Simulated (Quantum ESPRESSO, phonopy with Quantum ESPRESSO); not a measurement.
# TlBr (Pm-3m): a volume series of phonon spectra, part 6 of 8

Which modes of TlBr drive its thermal expansion?

Quantum ESPRESSO 7.5; DFT PBE, scalar-relativistic, plane waves, GBRV ultrasoft pseudopotentials.

So far. Step 5 (Zone-centre response): The Born charges sum to zero within 0.070 e; the rest is removed before use. Acoustic frequencies in this log differ from zero by the error of the sum rule, which ph.x does not impose. Step 6 (Forces on a displaced cell): At this level the gap is 1.91 eV on the k-mesh of the self-consistent run, which can miss the band edges.

## (8) Phonons, V/V0 1

This step: DFT PBE, scalar-relativistic, plane waves, GBRV ultrasoft pseudopotentials (phonopy with Quantum ESPRESSO 4.10.0 / 7.5).

The job ended after 3 min (8 threads of Intel Xeon at 2.70GHz, shared host; 23 min of CPU time).

This step gave:

| Property | Result |
| --- | --- |
| point group | m-3m |
| highest frequency | 102.6 cm⁻¹ |
| Debye temperature from the second moment | 99 K |
| lowest frequency on the path | 0 cm⁻¹ |
| zero-point energy | 0.01786 eV/cell |
| Γ frequencies | 0, 0, 0, 31.44, 31.44, 31.44 cm⁻¹ (negative: imaginary) |

Phonopy, LO-TO term from ph.x's tensors. Phonon branches along the path, in cm⁻¹:

```csv
point,branch 1,branch 2,branch 3,branch 4,branch 5,branch 6
Γ,0,0,0,31,31,102
X,15,15,50,50,64,102
M,6,35,37,37,64,64
Γ,0,0,0,31,31,102
R,39,39,39,86,86,86
X,15,15,50,50,64,102
jump to R,39,39,39,86,86,86
M,6,35,37,37,64,64
```

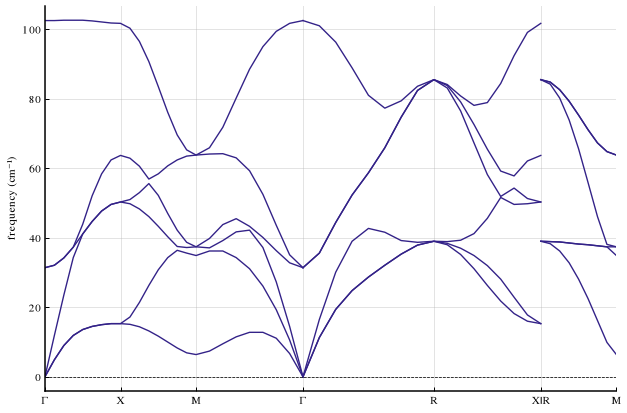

Phonon branches along the path.

Harmonic. Thermo, by row:

```csv
T (K),F_vib (meV/atom),S (J/mol-atom/K),C_V (J/mol-atom/K)
0,8.93,0,0
50,3.71,22.34,20.9
100,-12.31,38,23.78
150,-34.7,47.79,24.41
200,-61.37,54.84,24.64
250,-91.27,60.35,24.74
300,-123.8,64.87,24.8
350,-158.4,68.7,24.84
400,-194.9,72.02,24.86
450,-233,74.94,24.87
500,-272.5,77.56,24.89
550,-313.3,79.94,24.89
600,-355.3,82.1,24.9
650,-398.4,84.1,24.91
700,-442.4,85.94,24.91
750,-487.4,87.66,24.91
800,-533.3,89.27,24.91
850,-579.9,90.78,24.92
900,-627.3,92.2,24.92
950,-675.5,93.55,24.92
1000,-724.3,94.83,24.92
```

The modes has structure finer than the step of the table below, so its rows give means over 5 cm⁻¹, whole bins alone (the curve runs from -10 to 116 cm⁻¹). Peaks (cm⁻¹: height): Br 48.5: 0.0812, 76.9: 0.0571; Tl 15.3: 0.0848, 36.6: 0.0884.

Phonopy on the run's constants, 15x15x15 mesh, Gaussian sigma 2.0 cm⁻¹. Modes against wavenumber; means over each step; values in 1/cm⁻¹/cell:

```csv
wavenumber (cm⁻¹),Br,Tl
-5,5.2e-6,1.4e-5
0,5.7e-5,1.8e-4
5,2.9e-4,0.00317
10,0.00113,0.0299
15,0.00235,0.0783
20,0.00171,0.0649
25,0.00213,0.0608
30,0.00309,0.0675
35,0.0117,0.0835
40,0.0365,0.0713
45,0.0669,0.0608
50,0.0695,0.0340
55,0.0561,0.0198
60,0.0571,0.0114
65,0.0552,0.00337
70,0.0388,6.4e-4
75,0.0509,4.0e-4
80,0.0518,7.0e-4
85,0.0288,0.00117
90,0.0234,0.00189
95,0.0221,0.00268
100,0.0177,0.00294
105,0.00312,6.3e-4
110,1.9e-5,5.3e-6
```

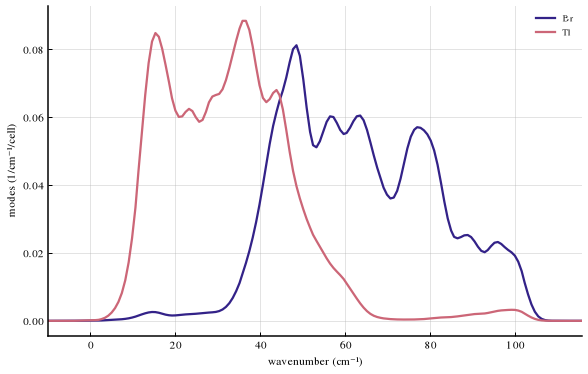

Modes, plotted against wavenumber.

No LO-TO term. The modes at Γ (shares of kinetic energy by element, %):

```csv
mode,frequency (cm⁻¹),symmetry,Tl %,Br %
1,0.0,T1u,72,28
2,0.0,T1u,72,28
3,0.0,T1u,72,28
4,31.4,T1u,28,72
5,31.4,T1u,28,72
6,31.4,T1u,28,72
```

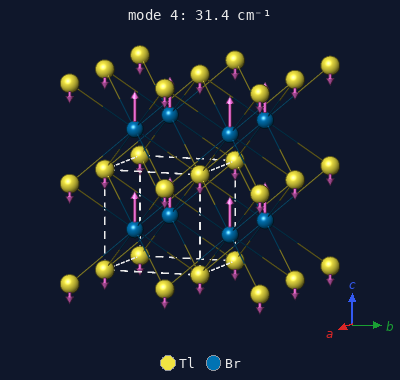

Displacement patterns of mode 4 at Γ; arrows are exaggerated. 2×2×2 cells are drawn. Some periodic images of atoms are drawn too.

No mode is imaginary beyond numerical noise along the path.

The time given is that of the 2 pw.x runs on displaced cells behind this step.

The supercell is 8.0 Å across at its narrowest and was not tested against a larger one: only its own wavevectors are exact, and acoustic branches between them, with the entropy at low temperature, can be off.

## (9) Self-consistent run, V/V0 1.015

A tight ground state at this cell gives the energy of this member; its pressure is the stress at this cutoff, which can carry an offset from the finite basis.

This step: DFT PBE, scalar-relativistic, plane waves, GBRV ultrasoft pseudopotentials (Quantum ESPRESSO 7.5).

System of this step: TlBr. It takes space group Pm-3m (No. 221, cubic). Conventional cell: a = 4.024 Å, b = 4.024 Å, c = 4.024 Å, α = 90.00°, β = 90.00°, γ = 90.00°. Nearest to Tl lie 8 Br at 3.48 Å. Br has 8 Tl at 3.48 Å nearest. Farther neighbours and most contacts between anions are not listed.

Input file scf.in:

```
 &control
    calculation='scf',
    prefix='x',
    outdir='./tmp',
    pseudo_dir='./pseudo',
    tprnfor=.true.,
    tstress=.true.,
 /
 &system
    ibrav=0,
    nat=2,
    ntyp=2,
    ecutwfc=40.0,
    ecutrho=240.0,
    occupations='fixed',
    nbnd=12,
 /
 &electrons
    conv_thr=1.0d-12,
    mixing_beta=0.7,
    electron_maxstep=100,
 /
ATOMIC_SPECIES
 Tl    204.3800  Tl.upf
 Br     79.9040  Br.upf
CELL_PARAMETERS angstrom
     4.023865286    0.000000000    0.000000000
     0.000000000    4.023865286    0.000000000
     0.000000000    0.000000000    4.023865286
ATOMIC_POSITIONS crystal
 Tl     0.000000000   0.000000000   0.000000000
 Br     0.500000000   0.500000000   0.500000000
K_POINTS automatic
 8 8 8 0 0 0
```

Started as:

```
OMP_NUM_THREADS=1 mpirun -n 8 pw.x -nk 8 -in scf.in > scf.out
```

The program printed:

```text
[banner, memory and clock lines left out]
Program PWSCF v.7.5

     Message from routine setup:
     using ibrav=0 with symmetry is DISCOURAGED, use correct ibrav instead

     G-vector sticks info

     bravais-lattice index     =            0
     lattice parameter (alat)  =       7.6040  a.u.
     unit-cell volume          =     439.6701 (a.u.)^3
     number of atoms/cell      =            2
     number of atomic types    =            2
     number of electrons       =        20.00
[...]
Total force =     0.000000     Total SCF correction =     0.000000

     Computing stress (Cartesian axis) and pressure

     negative rho (up, down):  5.117E-02 0.000E+00
          total   stress  (Ry/bohr**3)                   (kbar)     P=       -2.70
  -0.00001838   0.00000000   0.00000000           -2.70        0.00        0.00
   0.00000000  -0.00001838   0.00000000            0.00       -2.70        0.00
   0.00000000   0.00000000  -0.00001838            0.00        0.00       -2.70

     XML data file, charge density, pseudopotentials, collected wavefunctions
[key lines of the parts left out:]
!    total energy              =    -191.93415388 Ry
convergence has been achieved in  14 iterations
```

Elapsed: 6.1 s, on 8 MPI ranks; 45 s of CPU time.

At this level the gap is 1.95 eV on the k-mesh of the self-consistent run, which can miss the band edges.

## (10) Born charges and dielectric tensor

In a polar crystal the Born charges and ε∞ give the long-range dipole term that a finite supercell misses. They are those of this k-mesh and were not tested on a denser one; where the gap is small they converge slowly, and the LO modes with them.

Input file ph.in:

```
phonons
 &inputph
    prefix='x',
    outdir='./tmp',
    fildyn='x.dyn',
    tr2_ph=1.0d-18,
    epsil=.true.,
 /
0.000000000 0.000000000 0.000000000
```

scf.in is that of step 9.

Started as:

```
OMP_NUM_THREADS=1 mpirun -n 8 ph.x -nk 8 -in ph.in > ph.out
```

The program printed:

```text
[banner, memory and clock lines left out]
Program PHONON v.7.5

     ./tmp/x.save/

     IMPORTANT: XC functional enforced from input :
     Exchange-correlation= PBE
                           (   1   4   3   4   0   0   0)
     Any further DFT definition will be discarded
     Please, verify this is what you really want

     G-vector sticks info

     Check: negative core charge=   -0.000005

     negative rho (up, down):  5.117E-02 0.000E+00
     Reading collected, re-writing distributed wavefunctions in ./tmp/

     Number and degeneracy of irreps per q-point
[...]
freq (    1) =       0.094114 [THz] =       3.139293 [cm-1]
     freq (    2) =       0.094114 [THz] =       3.139293 [cm-1]
     freq (    3) =       0.094114 [THz] =       3.139293 [cm-1]
     freq (    4) =       0.807539 [THz] =      26.936594 [cm-1]
     freq (    5) =       0.807539 [THz] =      26.936594 [cm-1]
     freq (    6) =       0.807539 [THz] =      26.936594 [cm-1]
 **************************************************************************

     Mode symmetry, O_h (m-3m)  point group:

     freq (   1-   3) =          3.1  [cm-1]   --> T_1u G_15  G_4- I
     freq (   4-   6) =         26.9  [cm-1]   --> T_1u G_15  G_4- I
```

Wall time 58 s (8 MPI ranks); 7.6 min of CPU time.

The Born charges sum to zero within 0.069 e; the rest is removed before use. Acoustic frequencies in this log differ from zero by the error of the sum rule, which ph.x does not impose.

## (11) Forces on a displaced cell

One atom (for the harmonic constants) or a pair of atoms (for the cubic ones) is moved by a few hundredths of an ångström; the forces on all atoms give a column of force constants. The threshold is tight because the forces are small.

System of this step: TlBr. Symmetry: P4mm, No. 99, tetragonal system. Conventional cell: a = 8.048 Å, b = 8.048 Å, c = 8.048 Å, α = 90.00°, β = 90.00°, γ = 90.00°. Tl has 8 Br at 3.47 to 3.50 Å nearest. Nearest to Tl lie 8 Br at 3.48 Å. Tl has 8 Br at 3.48 Å nearest. Nearest to Tl lie 8 Br at 3.48 Å. Farther neighbours and most contacts between anions are not listed.

Input file disp-00001.in:

```
 &control
    calculation='scf',
    prefix='x',
    outdir='./tmp',
    pseudo_dir='./pseudo',
    tprnfor=.true.,
    disk_io='none',
 /
 &system
    ibrav=0,
    nat=16,
    ntyp=2,
    ecutwfc=40.0,
    ecutrho=240.0,
    occupations='fixed',
    nbnd=82,
 /
 &electrons
    conv_thr=1.0d-11,
    mixing_beta=0.7,
    electron_maxstep=100,
 /
ATOMIC_SPECIES
 Tl    204.3800  Tl.upf
 Br     79.9040  Br.upf
CELL_PARAMETERS angstrom
     8.047730573    0.000000000    0.000000000
     0.000000000    8.047730573    0.000000000
     0.000000000    0.000000000    8.047730573
ATOMIC_POSITIONS crystal
 Tl     0.002485173   0.000000000   0.000000000
 Tl     0.500000000   0.000000000   0.000000000
 Tl     0.000000000   0.500000000   0.000000000
 Tl     0.500000000   0.500000000   0.000000000
 Tl     0.000000000   0.000000000   0.500000000
 Tl     0.500000000   0.000000000   0.500000000
 Tl     0.000000000   0.500000000   0.500000000
 Tl     0.500000000   0.500000000   0.500000000
 Br     0.250000000   0.250000000   0.250000000
 Br     0.750000000   0.250000000   0.250000000
 Br     0.250000000   0.750000000   0.250000000
 Br     0.750000000   0.750000000   0.250000000
 Br     0.250000000   0.250000000   0.750000000
 Br     0.750000000   0.250000000   0.750000000
 Br     0.250000000   0.750000000   0.750000000
 Br     0.750000000   0.750000000   0.750000000
K_POINTS automatic
 3 3 3 0 0 0
```

Started as:

```
OMP_NUM_THREADS=1 mpirun -n 4 pw.x -nk 4 -in disp-00001.in > disp-00001.out
```

The program printed:

```text
[banner, memory and clock lines left out]
Program PWSCF v.7.5

     Message from routine setup:
     using ibrav=0 with symmetry is DISCOURAGED, use correct ibrav instead

     G-vector sticks info

     bravais-lattice index     =            0
     lattice parameter (alat)  =      15.2080  a.u.
     unit-cell volume          =    3517.3605 (a.u.)^3
     number of atoms/cell      =           16
     number of atomic types    =            2
     number of electrons       =       160.00
[...]
atom    1 type  1   force =    -0.00063856    0.00000000    0.00000000
     atom    2 type  1   force =     0.00056176    0.00000000    0.00000000
     atom    3 type  1   force =    -0.00018839    0.00000000    0.00000000
[...]
atom   15 type  2   force =     0.00002353   -0.00002801   -0.00002801
     atom   16 type  2   force =     0.00000287    0.00000856    0.00000856

     Total force =     0.000960     Total SCF correction =     0.000002
     Message from routine punch:
     Nothing written, as per user request (disk_io='none')
[key lines of the parts left out:]
!    total energy              =   -1535.47304256 Ry
convergence has been achieved in  16 iterations
```

Wall time 2.8 min (4 MPI ranks).

## (12) Phonons, V/V0 1.015

This step: DFT PBE, scalar-relativistic, plane waves, GBRV ultrasoft pseudopotentials (phonopy with Quantum ESPRESSO 4.10.0 / 7.5).

The job ended after 2.8 min (8 threads; 22 min of CPU time).

Phonopy, LO-TO term from ph.x's tensors. The phonon branches at the labelled points (cm⁻¹):

```csv
point,branch 1,branch 2,branch 3,branch 4,branch 5,branch 6
Γ,0,0,0,26,26,100
X,13,13,47,47,62,100
M,0,31,37,37,61,61
Γ,0,0,0,26,26,100
R,38,38,38,83,83,83
X,13,13,47,47,62,100
jump to R,38,38,38,83,83,83
M,0,31,37,37,61,61
```

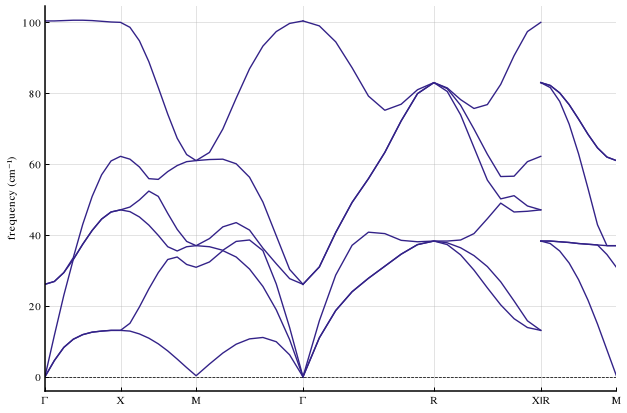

Phonon branches along the path.

No mode is imaginary beyond numerical noise along the path. The highest zone-centre mode (no LO–TO term) moved by -17.0 % for a volume change of +1.5 %.

The time given is that of the 2 pw.x runs on displaced cells behind this step.

## (13) Ground state at this cell, V/V0 0.985

A tight ground state at this cell gives the energy of this member; its pressure is the stress at this cutoff, which can carry an offset from the finite basis.

This step: DFT PBE, scalar-relativistic, plane waves, GBRV ultrasoft pseudopotentials (Quantum ESPRESSO 7.5).

System of this step: TlBr. Symmetry: Pm-3m, No. 221, cubic system. The conventional cell has a = 3.984 Å, b = 3.984 Å, c = 3.984 Å, α = 90.00°, β = 90.00°, γ = 90.00°. Tl has 8 Br at 3.45 Å nearest. Nearest to Br lie 8 Tl at 3.45 Å. Farther neighbours and most contacts between anions are not listed.

scf.in: that of step 10 with these lines changed.

```diff
@@ -26,5 +26,5 @@
 CELL_PARAMETERS angstrom
-     4.023865286    0.000000000    0.000000000
-     0.000000000    4.023865286    0.000000000
-     0.000000000    0.000000000    4.023865286
+     3.983824170    0.000000000    0.000000000
+     0.000000000    3.983824170    0.000000000
+     0.000000000    0.000000000    3.983824170
 ATOMIC_POSITIONS crystal
```

Started as:

```
OMP_NUM_THREADS=1 mpirun -n 8 pw.x -nk 8 -in scf.in > scf.out
```

The program printed:

```text
[banner, memory and clock lines left out]
Program PWSCF v.7.5

     Message from routine setup:
     using ibrav=0 with symmetry is DISCOURAGED, use correct ibrav instead

     G-vector sticks info

     bravais-lattice index     =            0
     lattice parameter (alat)  =       7.5283  a.u.
     unit-cell volume          =     426.6749 (a.u.)^3
     number of atoms/cell      =            2
     number of atomic types    =            2
     number of electrons       =        20.00
[...]
Total force =     0.000000     Total SCF correction =     0.000000

     Computing stress (Cartesian axis) and pressure

     negative rho (up, down):  5.078E-02 0.000E+00
          total   stress  (Ry/bohr**3)                   (kbar)     P=        4.21
   0.00002860   0.00000000   0.00000000            4.21        0.00        0.00
   0.00000000   0.00002860   0.00000000            0.00        4.21        0.00
   0.00000000   0.00000000   0.00002860            0.00        0.00        4.21

     XML data file, charge density, pseudopotentials, collected wavefunctions
[key lines of the parts left out:]
!    total energy              =    -191.93347434 Ry
convergence has been achieved in  19 iterations
```

The job ended after 6.8 s (8 MPI ranks).

The run ends at a pressure of 0.42 GPa.

## (14) Born charges and dielectric tensor

In a polar crystal the Born charges and ε∞ give the long-range dipole term that a finite supercell misses. They are those of this k-mesh and were not tested on a denser one; where the gap is small they converge slowly, and the LO modes with them.

ph.in is that of step 10.

scf.in is that of step 13.

Started as:

```
OMP_NUM_THREADS=1 mpirun -n 8 ph.x -nk 8 -in ph.in > ph.out
```

The program printed:

```text
[banner, memory and clock lines left out]
Program PHONON v.7.5

     ./tmp/x.save/

     IMPORTANT: XC functional enforced from input :
     Exchange-correlation= PBE
                           (   1   4   3   4   0   0   0)
     Any further DFT definition will be discarded
     Please, verify this is what you really want

     G-vector sticks info

     Check: negative core charge=   -0.000004

     negative rho (up, down):  5.078E-02 0.000E+00
     Reading collected, re-writing distributed wavefunctions in ./tmp/

     Number and degeneracy of irreps per q-point
[...]
freq (    1) =       0.125225 [THz] =       4.177041 [cm-1]
     freq (    2) =       0.125225 [THz] =       4.177041 [cm-1]
     freq (    3) =       0.125225 [THz] =       4.177041 [cm-1]
     freq (    4) =       1.091246 [THz] =      36.400062 [cm-1]
     freq (    5) =       1.091246 [THz] =      36.400062 [cm-1]
     freq (    6) =       1.091246 [THz] =      36.400062 [cm-1]
 **************************************************************************

     Mode symmetry, O_h (m-3m)  point group:

     freq (   1-   3) =          4.2  [cm-1]   --> T_1u G_15  G_4- I
     freq (   4-   6) =         36.4  [cm-1]   --> T_1u G_15  G_4- I
```

It took 59 s on 8 MPI ranks.

ε∞:

```
6.04 0.00 0.00
0.00 6.04 0.00
0.00 0.00 6.04
```

The Born charges sum to zero within 0.069 e; the rest is removed before use. Acoustic frequencies in this log differ from zero by the error of the sum rule, which ph.x does not impose.

## (15) A displaced supercell

One atom (for the harmonic constants) or a pair of atoms (for the cubic ones) is moved by a few hundredths of an ångström; the forces on all atoms give a column of force constants. The threshold is tight because the forces are small.

System of this step: TlBr. The structure is tetragonal, space group P4mm (No. 99). Conventional cell: a = 7.968 Å, b = 7.968 Å, c = 7.968 Å, α = 90.00°, β = 90.00°, γ = 90.00°. Tl has 8 Br at 3.44 to 3.46 Å nearest. Nearest to Tl lie 8 Br at 3.45 Å. Tl has 8 Br at 3.45 Å nearest. Nearest to Tl lie 8 Br at 3.45 Å. Farther neighbours and most contacts between anions are not listed.

disp-00001.in: that of step 11 with these lines changed.

```diff
@@ -26,7 +26,7 @@
 CELL_PARAMETERS angstrom
-     8.047730573    0.000000000    0.000000000
-     0.000000000    8.047730573    0.000000000
-     0.000000000    0.000000000    8.047730573
+     7.967648339    0.000000000    0.000000000
+     0.000000000    7.967648339    0.000000000
+     0.000000000    0.000000000    7.967648339
 ATOMIC_POSITIONS crystal
- Tl     0.002485173   0.000000000   0.000000000
+ Tl     0.002510151   0.000000000   0.000000000
  Tl     0.500000000   0.000000000   0.000000000
```

Started as:

```
OMP_NUM_THREADS=1 mpirun -n 4 pw.x -nk 4 -in disp-00001.in > disp-00001.out
```

The program printed:

```text
[banner, memory and clock lines left out]
Program PWSCF v.7.5

     Message from routine setup:
     using ibrav=0 with symmetry is DISCOURAGED, use correct ibrav instead

     G-vector sticks info

     bravais-lattice index     =            0
     lattice parameter (alat)  =      15.0567  a.u.
     unit-cell volume          =    3413.3991 (a.u.)^3
     number of atoms/cell      =           16
     number of atomic types    =            2
     number of electrons       =       160.00
[...]
atom    1 type  1   force =    -0.00073295    0.00000000    0.00000000
     atom    2 type  1   force =     0.00059101    0.00000000    0.00000000
     atom    3 type  1   force =    -0.00020216    0.00000000    0.00000000
[...]
atom   15 type  2   force =     0.00003815   -0.00005233   -0.00005233
     atom   16 type  2   force =     0.00000943    0.00002402    0.00002402

     Total force =     0.001057     Total SCF correction =     0.000002
     Message from routine punch:
     Nothing written, as per user request (disk_io='none')
[key lines of the parts left out:]
!    total energy              =   -1535.46742339 Ry
convergence has been achieved in  17 iterations
```

Run time: 2.7 min. Hardware: 4 MPI ranks; 11 min of CPU time.

## (16) Phonons, V/V0 0.985

This step: DFT PBE, scalar-relativistic, plane waves, GBRV ultrasoft pseudopotentials (phonopy with Quantum ESPRESSO 4.10.0 / 7.5).

It took 2.7 min on 8 threads; 21 min of CPU time.

No mode is imaginary beyond numerical noise along the path. The highest zone-centre mode (no LO–TO term) moved by +12.0 % for a volume change of -1.5 %.

The time given is that of the 2 pw.x runs on displaced cells behind this step.

[end of part 6 of 8]

[Logs are printed without paths, hosts, clocks, repeated set-up lines and the standing remarks that a program may print on its own settings, such as how far it seeks lower states.]

[Hosts, paths, dates, database ids (printed as entryN), source tags and the programs' standing remarks are cut or masked in the printed files.]

[A step with changed settings may run another functional than the one named; its input shows which.]

[Of the runs on displaced cells, only some may be shown.]
